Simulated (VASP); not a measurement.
# Band structure of Sn

Sn in the tetragonal space group I4₁/amd, with a = 5.809 Å and c = 3.277 Å. The plot shows bands computed with r²SCAN in VASP (8 × 8 × 8 k-points). Zero is the Fermi level.

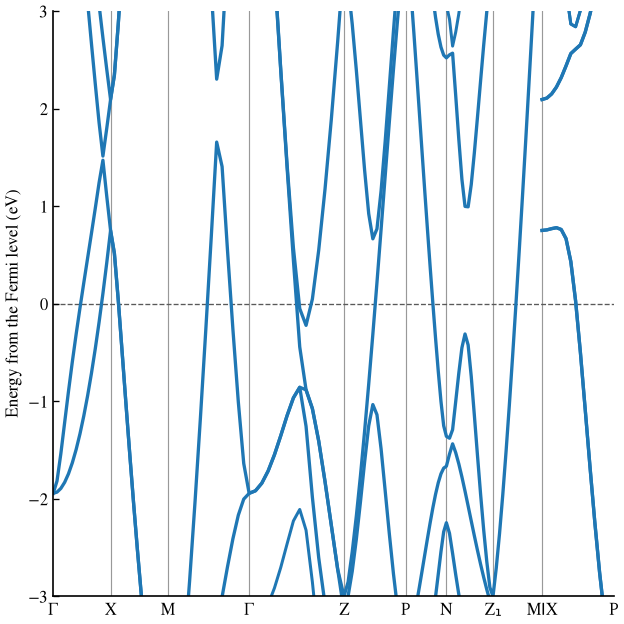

Four bands cross the Fermi level on these lines, so there is no gap. The lowest of them runs from −4.87 eV at M to 0.78 eV between X and P (about 20 % of the way from X). Another, higher up, runs from −4.87 eV at M to 1.66 eV between Γ and M (about 40 % of the way from Γ). Spin–orbit coupling is left out; with Sn in the crystal it would split and shift some of these bands, gaps included.

Cost of the run (VASP, SCF and bands, r2SCAN, Sn, 2 atoms, k-mesh 8×8×8, cutoff 400 eV): 2.5 min of wall time on 2 MPI ranks of Intel Xeon 6975P-C (Granite Rapids), shared host.
